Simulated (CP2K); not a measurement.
# C2H3Cl (SMILES C=CCl): PBE/def2-SVPD

Aim: the energy change on altering one bond length of C2H3Cl at PBE/def2-SVPD, from 2 runs. 

Program for the calculation: CP2K 2026.2.

2 further runs of the same task are left out: 1 that didn't finish, 1 set aside as unsound or not needed.

**The experiment to reproduce.**

From NIST CCCBDB, for the gas: dipole moment 1.45 D.

The runs below are set against these values where they give the same quantity.

## 1. The system as given

C2H3Cl has 6 atoms, charge 0, and is taken as a singlet. SMILES: `C=CCl`. The shape is that of a PBE0-D4/def2-TZVP optimisation.

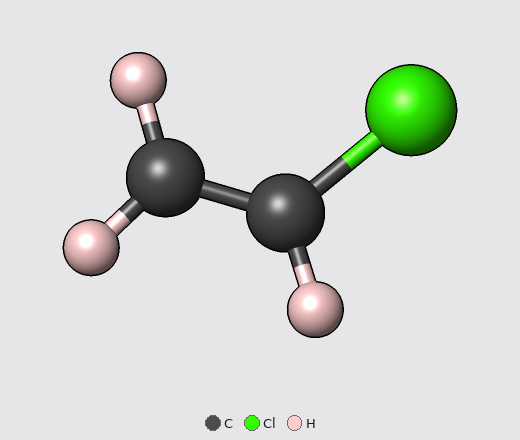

The structure, seen from a chosen angle (carbon dark grey, chlorine green, hydrogen pink).

## 2. A single-point energy at PBE/def2-SVPD

Contents of molecule.xyz:

```xyz
6

C     -0.461860     0.202020    -0.539180
C      0.378470    -0.011560     0.455830
Cl     0.897380    -1.579540     0.939640
H     -0.883050    -0.607730    -1.121290
H     -0.744690     1.217510    -0.788270
H      0.813760     0.779300     1.053260
```

Contents of qs.inp:

```
&global
    project_name qs
    run_type ENERGY
    print_level MEDIUM
&end global

&force_eval
    method QUICKSTEP
    &dft
        basis_set_file_name ./def2_svpd.basis
        potential_file_name POTENTIAL
        charge 0
        multiplicity 1
        &qs
            method GAPW
            eps_default 1.0E-10
        &end qs
        &mgrid
            cutoff 280
            rel_cutoff 50
            ngrids 4
        &end mgrid
        &poisson
            periodic NONE
            poisson_solver MULTIPOLE
        &end poisson
        &scf
            scf_guess ATOMIC
            eps_scf 1.0E-07
            max_scf 100
            added_mos 10
            &diagonalization
                algorithm STANDARD
            &end diagonalization
            &mixing
                method PULAY_MIXING
                alpha 0.4
                nbuffer 8
            &end mixing
        &end scf
        &xc
            &xc_functional
                &gga_x_pbe
                &end gga_x_pbe
                &gga_c_pbe
                &end gga_c_pbe
            &end xc_functional
        &end xc
        &print
            &moments
                periodic F
                reference COM
                max_moment 1
            &end moments
            &mo ON
                energies T
                occupation_numbers T
                ndigits 6
                &each
                    qs_scf 0
                &end each
                add_last NUMERIC
            &end mo
            &lowdin ON
            &end lowdin
            &hirshfeld OFF
            &end hirshfeld
        &end print
    &end dft
    &subsys
        &cell
            abc [angstrom] 10.4 11.4 10.8
            periodic NONE
        &end cell
        &topology
            coord_file_name molecule.xyz
            coord_file_format XYZ
            &center_coordinates
            &end center_coordinates
        &end topology
        &kind C
            basis_set def2-SVPD
            potential ALL
            lebedev_grid 194
            radial_grid 100
        &end kind
        &kind Cl
            basis_set def2-SVPD
            potential ALL
            lebedev_grid 194
            radial_grid 100
        &end kind
        &kind H
            basis_set def2-SVPD
            potential ALL
            lebedev_grid 194
            radial_grid 100
        &end kind
    &end subsys
&end force_eval
```

The run is started by

```
OMP_NUM_THREADS=1 cp2k.psmp -i qs.inp > qs.out 2>&1
```

Standard output:

```text
CP2K| version string:                                       CP2K version 2026.2
[...]
 GLOBAL| Method name                                                        CP2K
[...]
 GLOBAL| Run type                                                         ENERGY
[...]
 DFT| Spin restricted Kohn-Sham (RKS) calculation                            RKS
 DFT| Multiplicity                                                             1
[...]
 DFT| Charge                                                                   0
[...]
 FUNCTIONAL| GGA_X_PBE:
[...]
 FUNCTIONAL| GGA_C_PBE:
[...]
 QS| Method:                                                                GAPW
[...]
 QS| Density cutoff [a.u.]:                                                140.0
[...]
 QS| Relative density cutoff [a.u.]:                                        25.0
[...]
                             - Atoms:                                          6
[...]
                             - Spherical basis functions:                     91
[...]
 Number of electrons:                                                         32
[...]
     1 NoMix/Diag. 0.40E+00    1.0     0.50766626      -538.0820507679 -5.38E+02
[...]
    23 Pulay/Diag. 0.40E+00    1.2     0.00000008      -537.7007343804  3.36E-08
  *** SCF run converged in    23 steps ***
[...]
  Overlap energy of the core charge distribution:               0.00000941534344
  Self energy of the core charge distribution:               -261.29934151141987
  Core Hamiltonian energy:                                   -278.57617481178158
  Hartree energy:                                              74.67967405030073
  Exchange-correlation energy:                                 -9.16849437069933
[...]
                     Mulliken Population Analysis
 #  Atom  Element  Kind  Atomic population                           Net charge
       1     C        1          5.660035                              0.339965
       2     C        1          5.818906                              0.181094
       3     Cl       2         17.393495                             -0.393495
       4     H        3          1.128792                             -0.128792
       5     H        3          1.037620                             -0.037620
       6     H        3          0.961151                              0.038849
 # Total charge                             32.000000                  0.000000
[...]
  Dipole moment [Debye]
    X= -0.4719481E+00 Y=  0.1229073E+01 Z= -0.4572519E+00  Total=      1.3937127
 ENERGY| Total FORCE_EVAL ( QS ) energy [hartree]           -537.700734380437780
[...]
```

Wall time 27 s (1 thread of Arm Neoverse V2, shared host); peak memory 1.1 GiB.

## 3. The distorted shape at the same level

Contents of molecule.xyz:

```xyz
6

C     -0.398662     0.323520    -0.451837
C      0.441668     0.109940     0.543173
Cl     0.960578    -1.458040     1.026983
H     -0.883050    -0.607730    -1.121290
H     -0.681492     1.339010    -0.700927
H      0.876958     0.900800     1.140603
```

Contents of qs.inp:

```
&FORCE_EVAL
 METHOD QUICKSTEP
 &DFT
  BASIS_SET_FILE_NAME ./def2_svpd.basis
  POTENTIAL_FILE_NAME POTENTIAL
  CHARGE 0
  MULTIPLICITY 1
  &QS
   METHOD GAPW
   EPS_DEFAULT 1.0E-10
  &END QS
  &MGRID
   CUTOFF 280
   REL_CUTOFF 50
   NGRIDS 4
  &END MGRID
  &POISSON
   PERIODIC NONE
   POISSON_SOLVER MULTIPOLE
  &END POISSON
  &SCF
   SCF_GUESS ATOMIC
   EPS_SCF 1.0E-06
   MAX_SCF 40
   &OT ON
    MINIMIZER CG
    PRECONDITIONER FULL_SINGLE_INVERSE
    LINESEARCH 3PNT
   &END OT
   &OUTER_SCF
    EPS_SCF 1.0E-06
    MAX_SCF 10
   &END OUTER_SCF
  &END SCF
  &XC
   &XC_FUNCTIONAL
    &GGA_X_PBE
    &END GGA_X_PBE
    &GGA_C_PBE
    &END GGA_C_PBE
   &END XC_FUNCTIONAL
  &END XC
  &PRINT
   &MOMENTS
    PERIODIC F
    REFERENCE COM
    MAX_MOMENT 1
   &END MOMENTS
   &MO_CUBES
    NLUMO 5
    NHOMO -1
    WRITE_CUBE F
   &END MO_CUBES
   &LOWDIN ON
   &END LOWDIN
   &HIRSHFELD OFF
   &END HIRSHFELD
  &END PRINT
 &END DFT
 &SUBSYS
  &CELL
   ABC [angstrom] 10.4 11.4 10.9
   PERIODIC NONE
  &END CELL
  &TOPOLOGY
   COORD_FILE_NAME molecule.xyz
   COORD_FILE_FORMAT XYZ
   &CENTER_COORDINATES
   &END CENTER_COORDINATES
  &END TOPOLOGY
  &KIND C
   BASIS_SET def2-SVPD
   POTENTIAL ALL
   LEBEDEV_GRID 194
   RADIAL_GRID 100
  &END KIND
  &KIND Cl
   BASIS_SET def2-SVPD
   POTENTIAL ALL
   LEBEDEV_GRID 194
   RADIAL_GRID 100
  &END KIND
  &KIND H
   BASIS_SET def2-SVPD
   POTENTIAL ALL
   LEBEDEV_GRID 194
   RADIAL_GRID 100
  &END KIND
 &END SUBSYS
&END FORCE_EVAL

&GLOBAL
 PROJECT qs
 RUN_TYPE ENERGY
 PRINT_LEVEL MEDIUM
&END GLOBAL
```

The run is started by

```
OMP_NUM_THREADS=1 cp2k.psmp qs.inp > qs.out
```

Standard output:

```text
CP2K| version string:                                       CP2K version 2026.2
[...]
 GLOBAL| Method name                                                        CP2K
[...]
 GLOBAL| Run type                                                         ENERGY
[...]
 DFT| Spin restricted Kohn-Sham (RKS) calculation                            RKS
 DFT| Multiplicity                                                             1
[...]
 DFT| Charge                                                                   0
[...]
 FUNCTIONAL| GGA_X_PBE:
[...]
 FUNCTIONAL| GGA_C_PBE:
[...]
 QS| Method:                                                                GAPW
[...]
 QS| Density cutoff [a.u.]:                                                140.0
[...]
 QS| Relative density cutoff [a.u.]:                                        25.0
[...]
                             - Atoms:                                          6
[...]
                             - Spherical basis functions:                     91
[...]
 Number of electrons:                                                         32
[...]
     1 OT CG       0.64E-01    1.0     1.06551838      -510.4704105790 -5.10E+02
[...]
     8 OT CG       0.56E-02    1.0     0.00000074      -537.6906676906 -1.59E-12
  *** SCF run converged in     8 steps ***
[...]
  Overlap energy of the core charge distribution:               0.00000836480669
  Self energy of the core charge distribution:               -261.29934151141987
  Core Hamiltonian energy:                                   -278.71241840045604
  Hartree energy:                                              74.78847022260022
  Exchange-correlation energy:                                 -9.12034917370713
[...]
                     Mulliken Population Analysis
 #  Atom  Element  Kind  Atomic population                           Net charge
       1     C        1          5.970813                              0.029187
       2     C        1          5.824843                              0.175157
       3     Cl       2         17.398425                             -0.398425
       4     H        3          0.821220                              0.178780
       5     H        3          1.038904                             -0.038904
       6     H        3          0.945796                              0.054204
 # Total charge                             32.000000                  0.000000
[...]
  Dipole moment [Debye]
    X= -0.4579217E+00 Y=  0.1240972E+01 Z= -0.4391101E+00  Total=      1.3937440
[...]
 HOMO - LUMO gap [eV] :    5.157379
 ENERGY| Total FORCE_EVAL ( QS ) energy [hartree]           -537.690667690629994
[...]
```

Wall time 7.4 min (1 thread of Arm Neoverse V2, shared host); peak memory 0.72 GiB.

## 4. Results

At PBE/def2-SVPD:

| quantity | value |
| --- | --- |
| first shape: total energy | -537.70073 Eh |
| first shape: dipole moment | 1.39 D |
| first shape: HOMO energy | -6.47 eV |
| first shape: LUMO energy | -1.32 eV |
| first shape: HOMO–LUMO gap | 5.15 eV |
| distorted shape: total energy | -537.69067 Eh |
| distorted shape: dipole moment | 1.39 D |
| distorted shape: HOMO energy | -6.47 eV |
| distorted shape: LUMO energy | -1.31 eV |
| distorted shape: HOMO–LUMO gap | 5.16 eV |
| energy change with the C1–H4 bond stretched from 1.083 to 1.245 Å | 0.274 eV |

In words: With the C1–H4 bond stretched from 1.083 to 1.245 Å the energy rises by 0.27 eV (26.4 kJ/mol). The first shape isn't relaxed at this level, so the change isn't measured from a minimum. Experiment gives 1.45 D for the dipole moment (NIST CCCBDB), so the computed value is 0.06 D (4 %) too low.
